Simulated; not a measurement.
# SbH3O: single points with varied inputs

Aim: run SbH3O under a spread of inputs, and see what each costs and gives.

Program: an electronic-structure code, Gaussian basis. Level of theory: the settings change from run to run. These are calculated values, not measurements.

## (1) The molecule

The geometry comes from an earlier relaxation with PBE0-D4 in a triple-zeta def2 set; it is a stationary point. Sb takes a core potential in def2 sets; no spin-orbit term is included.

SMILES `[OH][SbH2]`, 5 atoms, charge 0, spin multiplicity 1.

Atoms are counted from 1 here; the program's logs count them from 0.

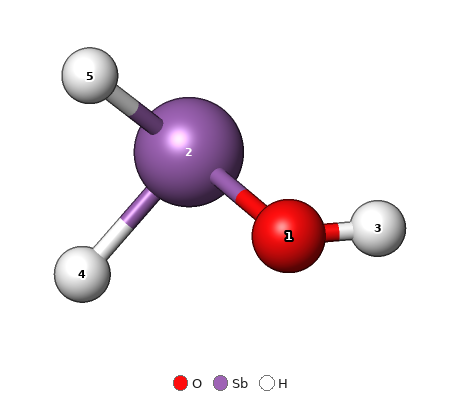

The geometry (oxygen red, antimony purple, hydrogen white); atoms are numbered from 1 in the order of the file.

## (2) LC-wPBE/def2-TZVPD

Options: charge -1, multiplicity 2, atoms shaken by 0.08 Å.

File in.yaml:

```yaml
crystal:
  periodic: [false, false, false]
  atoms:
    - {symbol: O, position_ang: [0.505670, -0.568199, 0.875270]}
    - {symbol: Sb, position_ang: [0.010187, 0.080564, -0.893591]}
    - {symbol: H, position_ang: [0.674309, -1.678736, 0.691648]}
    - {symbol: H, position_ang: [-1.636342, 0.384310, -0.479090]}
    - {symbol: H, position_ang: [0.449766, 1.520603, -0.259122]}
basis:
  gaussian: {orbitals: def2-TZVPD}
total_charge: -1
magnetization: {spin_polarized: true, initial_magnetization: 1}
hamiltonian: {xc: {name: LC-wPBE}}
```

Started as:

```sh
$ dft run in.yaml --threads 2 --pin off --events-out ev --progress --plain --max-ram 4352MiB
```

Log:

```text
Functional definition: LC-wPBE
  name "LC-wPBE"
  cite "Vydrov & Scuseria, J. Chem. Phys. 125, 234109 (2006) doi:10.1063/1.2409292"
  cite "Heyd & Scuseria, J. Chem. Phys. 120, 7274 (2004) doi:10.1063/1.1668634"
  cite "Ernzerhof & Perdew, J. Chem. Phys. 109, 3313 (1998) doi:10.1063/1.476928"
  cite "Perdew, Burke & Ernzerhof, Phys. Rev. Lett. 77, 3865 (1996) doi:10.1103/PhysRevLett.77.3865"
  parent pbe
  parameter omega = 0.4/bohr
  exchange = pbe_x_sr(omega) + exact_x_lr(omega)
  correlation = pbe_c
750 factors; their error is unknown
324 factors; integrals over basis functions are off by at most 2.8e-5 eV
mean field evaluation 1: about -8632.2078 eV, gradient 1.3e1 eV
mean field evaluation 2: about -8632.8778 eV, gradient 8.5e0 eV
mean field evaluation 4: about -8633.1138 eV, gradient 1.5e0 eV
mean field evaluation 8: about -8633.1323 eV, gradient 8.2e-2 eV
mean field evaluation 16: about -8633.1216 eV, gradient 2.4e-3 eV
mean field evaluation 32: about -8633.1216 eV, gradient 1.6e-5 eV
mean field -8633.12155222 eV, -317.2613653042 hartree, gradient 1.6e-5 eV, S^2 0.759843; 4 other end points of the search recorded, 0 dependent functions left out
reference -8633.12155223 eV, -317.2613653045 hartree; 18, 17 occupied and 105, 106 virtual orbitals, 750 factors
Total energy: -8633.12155223 eV, -317.2613653045 hartree
```

Run time: 4.3 s. Hardware: 2 threads of Arm Neoverse V1, shared host.

⟨S²⟩ 0.760.

## (3) HSE06/def2-SVPD

This run has charge +1, multiplicity 2, coordinates scaled by 1.25, D3(BJ) dispersion.

File in.yaml:

```yaml
crystal:
  periodic: [false, false, false]
  atoms:
    - {symbol: O, position_ang: [0.470619, -0.983952, 1.057521]}
    - {symbol: Sb, position_ang: [0.015808, 0.201411, -1.058131]}
    - {symbol: H, position_ang: [1.112667, -1.973122, 0.835311]}
    - {symbol: H, position_ang: [-2.052699, 0.534072, -0.614389]}
    - {symbol: H, position_ang: [0.516105, 2.129591, -0.272062]}
basis:
  gaussian: {orbitals: def2-SVPD}
total_charge: 1
magnetization: {spin_polarized: true, initial_magnetization: 1}
hamiltonian: {xc: {name: HSE06}, dispersion: d3bj}
output: {forces: true}
```

Same command.

Log, cut to the lines that bear on the results:

```text
Functional definition: HSE06
  name "HSE06"
  cite "Heyd, Scuseria & Ernzerhof, J. Chem. Phys. 118, 8207 (2003) doi:10.1063/1.1564060"
  cite "Krukau, Vydrov, Izmaylov & Scuseria, J. Chem. Phys. 125, 224106 (2006) doi:10.1063/1.2404663"
  cite "Heyd & Scuseria, J. Chem. Phys. 120, 7274 (2004) doi:10.1063/1.1668634"
  cite "Ernzerhof & Perdew, J. Chem. Phys. 109, 3313 (1998) doi:10.1063/1.476928"
  cite "Perdew, Burke & Ernzerhof, Phys. Rev. Lett. 77, 3865 (1996) doi:10.1103/PhysRevLett.77.3865"
  parent pbe
[...]
  # The whole range is PBE's own exchange, as in plane waves. The composition of these papers is wPBEh.
[...]
875 factors; integrals over basis functions are off by at most 8.4e-4 eV
106 factors; integrals over basis functions are off by at most 7.8e-7 eV
[...]
mean field -8616.59109568 eV, -316.6538822309 hartree, gradient 6.1e-7 eV, S^2 0.764744; 7 other end points of the search recorded, 0 dependent functions left out
[...]
reference -8616.59113306 eV, -316.6538836046 hartree; 17, 16 occupied and 62, 63 virtual orbitals, 875 factors
Total energy: -8616.64564793 eV, -316.6558869891 hartree
Atom 0 at     0.470619    -0.983952     1.057521 Å, force     2.384816    -3.455787    -1.846047 eV/Å
Atom 1 at     0.015808     0.201411    -1.058131 Å, force    -1.615040     2.171161     2.012798 eV/Å
Atom 2 at     1.112667    -1.973122     0.835311 Å, force    -2.677489     4.110640     0.987967 eV/Å
Atom 3 at    -2.052699     0.534072    -0.614389 Å, force     2.568733    -0.409588    -0.361904 eV/Å
Atom 4 at     0.516105     2.129591    -0.272062 Å, force    -0.661020    -2.416426    -0.792815 eV/Å
Dipole moment:     0.247825    -0.418281     0.082885 e Å
```

Wall time 7.5 s (2 threads of Arm Neoverse V1, shared host).

Largest force 5.004 eV/Å, ⟨S²⟩ 0.765.

## (4) SVWN5/def2-SVP

Options: a point charge of 2.00 e beside it.

File in.yaml:

```yaml
crystal:
  periodic: [false, false, false]
  atoms:
    - {symbol: O, position_ang: [0.376495, -0.787162, 0.846016]}
    - {symbol: Sb, position_ang: [0.012647, 0.161129, -0.846505]}
    - {symbol: H, position_ang: [0.890133, -1.578498, 0.668249]}
    - {symbol: H, position_ang: [-1.642159, 0.427258, -0.491511]}
    - {symbol: H, position_ang: [0.412884, 1.703673, -0.217650]}
basis:
  gaussian: {orbitals: def2-SVP, point_charges: [{charge: 2.00, position_ang: [3.897, -0.910, 0.642]}]}
hamiltonian: {xc: {name: SVWN5}}
output: {forces: true}
```

The command is unchanged.

Log, cut to the lines that bear on the results:

```text
Functional definition: SVWN5
  name "SVWN5"
  cite "Dirac, Proc. Camb. Phil. Soc. 26, 376 (1930) doi:10.1017/S0305004100016108"
  cite "Slater, Phys. Rev. 81, 385 (1951) doi:10.1103/PhysRev.81.385"
  cite "Vosko, Wilk & Nusair, Can. J. Phys. 58, 1200 (1980) doi:10.1139/p80-159"
[...]
633 factors; their error is unknown
[...]
mean field -8606.25352047 eV, -316.2739833491 hartree, gradient 2.5e-5 eV, S^2 0.000000; 0 other end points of the search recorded, 0 dependent functions left out
[...]
reference -8606.25354786 eV, -316.2739843558 hartree; 17, 17 occupied and 38, 38 virtual orbitals, 633 factors
Total energy: -8606.25354786 eV, -316.2739843558 hartree
Atom 0 at     0.376495    -0.787162     0.846016 Å, force     0.999679     0.291889     1.425344 eV/Å
Atom 1 at     0.012647     0.161129    -0.846505 Å, force    -0.369929     0.261411    -1.148190 eV/Å
Atom 2 at     0.890133    -1.578498     0.668249 Å, force    -0.372314    -0.999424    -0.365013 eV/Å
Atom 3 at    -1.642159     0.427258    -0.491511 Å, force     0.008368     0.008446    -0.128845 eV/Å
Atom 4 at     0.412884     1.703673    -0.217650 Å, force     0.067280     0.216082     0.165260 eV/Å
Dipole moment:    -0.453979     0.097709    -0.460685 e Å
```

Run time: 0.45 s. Hardware: 2 threads of Arm Neoverse V1, shared host.

Largest force 1.765 eV/Å, dipole 3.14 D.

## (5) wB97M-V/def2-SVP

This run has the search for lower states set to full.

Edit in.yaml of step 4 so:

```diff
@@ -9,4 +9,5 @@
 basis:
-  gaussian: {orbitals: def2-SVP, point_charges: [{charge: 2.00, position_ang: [3.897, -0.910, 0.642]}]}
-hamiltonian: {xc: {name: SVWN5}}
+  gaussian: {orbitals: def2-SVP}
+hamiltonian: {xc: {name: wB97M-V}}
+scf: {lower_state_search: full}
 output: {forces: true}
```

Same command.

Log, cut to the lines that bear on the results:

```text
Functional definition: wB97M-V
  name "wB97M-V"
  cite "Mardirossian & Head-Gordon, J. Chem. Phys. 144, 214110 (2016) doi:10.1063/1.4952647"
  cite "Becke, J. Chem. Phys. 107, 8554 (1997) doi:10.1063/1.475007"
  cite "Vydrov & Van Voorhis, J. Chem. Phys. 133, 244103 (2010) doi:10.1063/1.3521275"
  # Of w^i u^j: cxij and so on, Table III.
[...]
  gx(w, u) = 1 - cx + cx01*u + cx10*w
  gss(w, u) = css00 + css04*u^4 + css10*w + css20*w^2 + css43*w^4*u^3
  gos(w, u) = cos00 + cos10*w + (cos20 + cos21*u)*w^2 + (cos60 + cos61*u)*w^6
[...]
      + integral(e_c_pw_mod_opposite_spin*gos(b97_w_opposite, b97_u_opposite)) + vv10(b, c)
617 factors; integrals over basis functions are off by at most 5.6e-4 eV
156 factors; integrals over basis functions are off by at most 7.9e-6 eV
[...]
mean field -8629.15633018 eV, -317.1156460819 hartree, gradient 2.6e-5 eV, S^2 0.000000; 0 other end points of the search recorded, 0 dependent functions left out
[...]
reference -8629.15636393 eV, -317.1156473223 hartree; 17, 17 occupied and 38, 38 virtual orbitals, 617 factors
Total energy: -8629.15636393 eV, -317.1156473223 hartree
Atom 0 at     0.376495    -0.787162     0.846016 Å, force    -0.026767    -0.054649     0.458443 eV/Å
Atom 1 at     0.012647     0.161129    -0.846505 Å, force    -0.133862     0.283559    -0.318537 eV/Å
Atom 2 at     0.890133    -1.578498     0.668249 Å, force     0.136704    -0.208960    -0.053860 eV/Å
Atom 3 at    -1.642159     0.427258    -0.491511 Å, force     0.038610     0.006608    -0.039482 eV/Å
Atom 4 at     0.412884     1.703673    -0.217650 Å, force    -0.014684    -0.026557    -0.046563 eV/Å
Dipole moment:     0.117642    -0.110972    -0.369247 e Å
```

Wall time 3.9 s (2 threads of Arm Neoverse V1, shared host).

Largest force 0.462 eV/Å, dipole 1.94 D.

## (6) HSE06/def2-mTZVPP

This run has charge -1, multiplicity 2, coordinates scaled by 0.96, D4 dispersion.

File in.yaml:

```yaml
crystal:
  periodic: [false, false, false]
  atoms:
    - {symbol: O, position_ang: [0.361436, -0.755675, 0.812176]}
    - {symbol: Sb, position_ang: [0.012141, 0.154684, -0.812644]}
    - {symbol: H, position_ang: [0.854528, -1.515358, 0.641519]}
    - {symbol: H, position_ang: [-1.576473, 0.410167, -0.471851]}
    - {symbol: H, position_ang: [0.396369, 1.635526, -0.208944]}
basis:
  gaussian: {orbitals: def2-mTZVPP}
total_charge: -1
magnetization: {spin_polarized: true, initial_magnetization: 1}
hamiltonian: {xc: {name: HSE06}, dispersion: d4}
output: {forces: true}
```

Same command.

Log, cut to the lines that bear on the results:

```text
Functional definition: HSE06
  name "HSE06"
  cite "Heyd, Scuseria & Ernzerhof, J. Chem. Phys. 118, 8207 (2003) doi:10.1063/1.1564060"
  cite "Krukau, Vydrov, Izmaylov & Scuseria, J. Chem. Phys. 125, 224106 (2006) doi:10.1063/1.2404663"
  cite "Heyd & Scuseria, J. Chem. Phys. 120, 7274 (2004) doi:10.1063/1.1668634"
  cite "Ernzerhof & Perdew, J. Chem. Phys. 109, 3313 (1998) doi:10.1063/1.476928"
  cite "Perdew, Burke & Ernzerhof, Phys. Rev. Lett. 77, 3865 (1996) doi:10.1103/PhysRevLett.77.3865"
  parent pbe
[...]
  # The whole range is PBE's own exchange, as in plane waves. The composition of these papers is wPBEh.
[...]
772 factors; integrals over basis functions are off by at most 9.4e-4 eV
59 factors; integrals over basis functions are off by at most 5.9e-7 eV
[...]
mean field -8630.66771777 eV, -317.1711885514 hartree, gradient 3.1e-5 eV, S^2 0.752344; 0 other end points of the search recorded, 0 dependent functions left out
[...]
reference -8630.66776101 eV, -317.1711901405 hartree; 18, 17 occupied and 57, 58 virtual orbitals, 772 factors
Total energy: -8630.73978672 eV, -317.1738370365 hartree
Atom 0 at     0.361436    -0.755675     0.812176 Å, force    -0.685902     0.091779     4.763653 eV/Å
Atom 1 at     0.012141     0.154684    -0.812644 Å, force     0.128414     0.938226    -5.353410 eV/Å
Atom 2 at     0.854528    -1.515358     0.641519 Å, force     1.394430    -2.134118    -0.548083 eV/Å
Atom 3 at    -1.576473     0.410167    -0.471851 Å, force    -1.280167     0.017025     0.453583 eV/Å
Atom 4 at     0.396369     1.635526    -0.208944 Å, force     0.443226     1.087087     0.684257 eV/Å
Dipole moment:     0.123002    -0.200948     0.011781 e Å
```

It took 2.2 s on 2 threads of Arm Neoverse V1, shared host.

Largest force 5.437 eV/Å, ⟨S²⟩ 0.752.

## (7) LC-wPBE/def2-TZVPP

This run has finite nuclei, high accuracy.

File in.yaml:

```yaml
crystal:
  periodic: [false, false, false]
  atoms:
    - {symbol: O, position_ang: [0.376495, -0.787162, 0.846016]}
    - {symbol: Sb, position_ang: [0.012647, 0.161129, -0.846505]}
    - {symbol: H, position_ang: [0.890133, -1.578498, 0.668249]}
    - {symbol: H, position_ang: [-1.642159, 0.427258, -0.491511]}
    - {symbol: H, position_ang: [0.412884, 1.703673, -0.217650]}
basis:
  gaussian: {orbitals: def2-TZVPP, nuclear_model: gaussian}
hamiltonian: {xc: {name: LC-wPBE}}
accuracy: high
```

Launched as before.

Log, cut to the lines that bear on the results:

```text
Functional definition: LC-wPBE
  name "LC-wPBE"
  cite "Vydrov & Scuseria, J. Chem. Phys. 125, 234109 (2006) doi:10.1063/1.2409292"
  cite "Heyd & Scuseria, J. Chem. Phys. 120, 7274 (2004) doi:10.1063/1.1668634"
  cite "Ernzerhof & Perdew, J. Chem. Phys. 109, 3313 (1998) doi:10.1063/1.476928"
  cite "Perdew, Burke & Ernzerhof, Phys. Rev. Lett. 77, 3865 (1996) doi:10.1103/PhysRevLett.77.3865"
  parent pbe
[...]
2259 factors; integrals over basis functions are off by at most 3.6e-9 eV
485 factors; integrals over basis functions are off by at most 2.6e-9 eV
[...]
mean field -8634.08990016 eV, -317.2969514346 hartree, gradient 1.9e-8 eV, S^2 0.000000; 0 other end points of the search recorded, 0 dependent functions left out
reference -8634.08990016 eV, -317.2969514346 hartree; 17, 17 occupied and 106, 106 virtual orbitals, 2259 factors
Total energy: -8634.08990016 eV, -317.2969514346 hartree
```

Wall time 5 s (2 threads of Arm Neoverse V1, shared host); peak memory 0.39 GiB.

## (8) B3LYP5/ANO-RCC-VTZP

Edit in.yaml of step 7 so:

```diff
@@ -9,4 +9,3 @@
 basis:
-  gaussian: {orbitals: def2-TZVPP, nuclear_model: gaussian}
-hamiltonian: {xc: {name: LC-wPBE}}
-accuracy: high
+  gaussian: {orbitals: ANO-RCC-VTZP}
+hamiltonian: {xc: {name: B3LYP5}}
```

The command is unchanged.

Log, cut to the lines that bear on the results:

```text
Functional definition: B3LYP5
  name "B3LYP5"
  cite "Stephens, Devlin, Chabalowski & Frisch, J. Phys. Chem. 98, 11623 (1994) doi:10.1021/j100096a001"
  cite "Becke, Phys. Rev. A 38, 3098 (1988) doi:10.1103/PhysRevA.38.3098"
  cite "Lee, Yang & Parr, Phys. Rev. B 37, 785 (1988) doi:10.1103/PhysRevB.37.785"
  cite "Vosko, Wilk & Nusair, Can. J. Phys. 58, 1200 (1980) doi:10.1139/p80-159"
[...]
1173 factors; their error is unknown
[...]
mean field -178444.18157674 eV, -6557.7027191349 hartree, gradient 2.1e-5 eV, S^2 0.000000; 0 other end points of the search recorded, 0 dependent functions left out
reference -178444.18185171 eV, -6557.7027292396 hartree; 31, 31 occupied and 109, 109 virtual orbitals, 1173 factors
Total energy: -178444.18185171 eV, -6557.7027292396 hartree
Relativity: scalar
```

Wall time 4 s (2 threads of Arm Neoverse V1, shared host); peak memory 0.29 GiB.

## (9) B2GP-PLYP/def2-mTZVPP

Edit in.yaml of step 8 so:

```diff
@@ -9,3 +9,4 @@
 basis:
-  gaussian: {orbitals: ANO-RCC-VTZP}
-hamiltonian: {xc: {name: B3LYP5}}
+  gaussian: {orbitals: def2-mTZVPP}
+hamiltonian: {xc: {name: B2GP-PLYP}}
+output: {forces: true}
```

The command is unchanged.

Log, cut to the lines that bear on the results:

```text
Functional definition: B2GP-PLYP
  name "B2GP-PLYP"
  cite "Karton, Tarnopolsky, Lamère, Schatz & Martin, J. Phys. Chem. A 112, 12868 (2008) doi:10.1021/jp801805p"
  cite "Becke, Phys. Rev. A 38, 3098 (1988) doi:10.1103/PhysRevA.38.3098"
  cite "Lee, Yang & Parr, Phys. Rev. B 37, 785 (1988) doi:10.1103/PhysRevB.37.785"
[...]
772 factors; integrals over basis functions are off by at most 8.6e-4 eV
[...]
mean field -8618.28120673 eV, -316.7159926666 hartree, gradient 4.4e-6 eV, S^2 0.000000; 0 other end points of the search recorded, 0 dependent functions left out
5 core orbitals not correlated: weight in the atoms' cores, before any rotation towards them, 1.000 or more for the frozen orbitals, at most 0.000 for the correlated occupied ones
reference -8618.28130988 eV, -316.7159964573 hartree; 12, 12 occupied and 58, 58 virtual orbitals, 772 factors
second order -12.08163704 eV of doubles, -0.00000000 eV of singles
[...]
Total energy: -8622.63069922 eV, -316.8758335672 hartree
Atom 0 at     0.376495    -0.787162     0.846016 Å, force     0.075643    -0.221376     0.464042 eV/Å
Atom 1 at     0.012647     0.161129    -0.846505 Å, force    -0.241144     0.475810    -0.409470 eV/Å
Atom 2 at     0.890133    -1.578498     0.668249 Å, force     0.049378    -0.087499     0.037800 eV/Å
Atom 3 at    -1.642159     0.427258    -0.491511 Å, force     0.145723    -0.029016    -0.034501 eV/Å
Atom 4 at     0.412884     1.703673    -0.217650 Å, force    -0.029601    -0.137919    -0.057871 eV/Å
Dipole moment:     0.095255    -0.080156    -0.344786 e Å
```

Wall time 2.8 s (2 threads of Arm Neoverse V1, shared host).

Largest force 0.672 eV/Å, dipole 1.76 D.

## (10) PBE0/def2-SVP

Set apart from the defaults: D3(BJ) dispersion, high accuracy, the search for lower states set to full.

Edit in.yaml of step 9 so:

```diff
@@ -9,4 +9,6 @@
 basis:
-  gaussian: {orbitals: def2-mTZVPP}
-hamiltonian: {xc: {name: B2GP-PLYP}}
+  gaussian: {orbitals: def2-SVP}
+hamiltonian: {xc: {name: PBE0}, dispersion: d3bj}
+accuracy: high
+scf: {lower_state_search: full}
 output: {forces: true}
```

Same command.

Log, cut to the lines that bear on the results:

```text
Functional definition: PBE0
  name "PBE0"
  cite "Adamo & Barone, J. Chem. Phys. 110, 6158 (1999) doi:10.1063/1.478522"
  cite "Perdew, Burke & Ernzerhof, Phys. Rev. Lett. 77, 3865 (1996) doi:10.1103/PhysRevLett.77.3865"
  parent pbe
[...]
1293 factors; integrals over basis functions are off by at most 3.2e-9 eV
[...]
mean field -8629.08616895 eV, -317.1130677043 hartree, gradient 6.9e-9 eV, S^2 0.000000; 0 other end points of the search recorded, 0 dependent functions left out
[...]
reference -8629.08617100 eV, -317.1130677796 hartree; 17, 17 occupied and 38, 38 virtual orbitals, 1293 factors
Total energy: -8629.14537213 eV, -317.1152433810 hartree
Atom 0 at     0.376495    -0.787162     0.846016 Å, force     0.019530    -0.152092     0.565014 eV/Å
Atom 1 at     0.012647     0.161129    -0.846505 Å, force    -0.026011     0.151069    -0.510612 eV/Å
Atom 2 at     0.890133    -1.578498     0.668249 Å, force     0.099521    -0.146015    -0.067588 eV/Å
Atom 3 at    -1.642159     0.427258    -0.491511 Å, force    -0.099057     0.040933    -0.000426 eV/Å
Atom 4 at     0.412884     1.703673    -0.217650 Å, force     0.006016     0.106106     0.013611 eV/Å
Dipole moment:     0.119462    -0.117723    -0.351439 e Å
```

Wall time 2.7 s (2 threads of Arm Neoverse V1, shared host).

Largest force 0.585 eV/Å, dipole 1.87 D.

## (11) All runs side by side

```csv
level,charge,multiplicity,geometry,functions,energy (eV),time
LC-wPBE/def2-TZVPD,-1,2,shaken,123,-8633.122,4.3 s
HSE06/def2-SVPD,1,2,scaled,79,-8616.646,7.5 s
SVWN5/def2-SVP,0,1,"relaxed, point charge",55,-8606.254,0.45 s
wB97M-V/def2-SVP,0,1,relaxed,55,-8629.156,3.9 s
HSE06/def2-mTZVPP,-1,2,scaled,75,-8630.740,2.2 s
LC-wPBE/def2-TZVPP,0,1,relaxed,123,-8634.090,5 s
B3LYP5/ANO-RCC-VTZP,0,1,relaxed,140,-178444.182,4 s
B2GP-PLYP/def2-mTZVPP,0,1,relaxed,75,-8622.631,2.8 s
PBE0/def2-SVP,0,1,relaxed,55,-8629.145,2.7 s
```

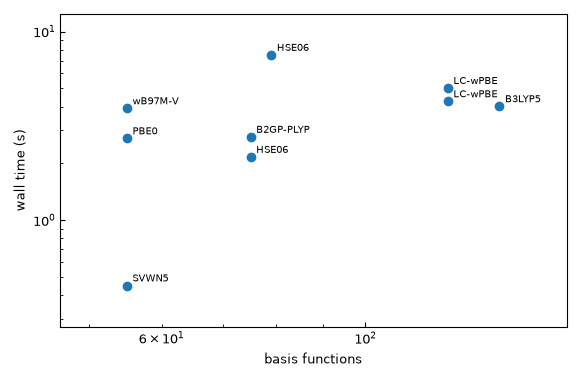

Wall time against the number of basis functions (shared host).

## (12) Results

```
                                         quantity                   value
                                             runs                       9
                                         quickest  SVWN5/def2-SVP, 0.45 s
                                          slowest  HSE06/def2-SVPD, 7.5 s
spread of total energies, same state and geometry             169821.6 eV
                  dipole, same state and geometry          1.76 to 1.94 D
```

In words: Run time spans a factor of 17, from SVWN5/def2-SVP to HSE06/def2-SVPD. The jobs differ in tasks and options as well as level. Total energies at one charge and spin differ by 169822 eV between levels, so only differences within one level mean anything. Some of these runs are scalar-relativistic and others not, which shifts the totals of all-electron atoms past neon by eV; core potentials, where a basis has them, take the core out of the total altogether. At the PBE0-D4/def2-TZVP geometry and in the same state, runs without warnings or point charges leave forces up to 0.67 eV/Å (B2GP-PLYP/def2-mTZVPP). At that geometry and state the dipole changes by 10 % between the lowest and highest value.
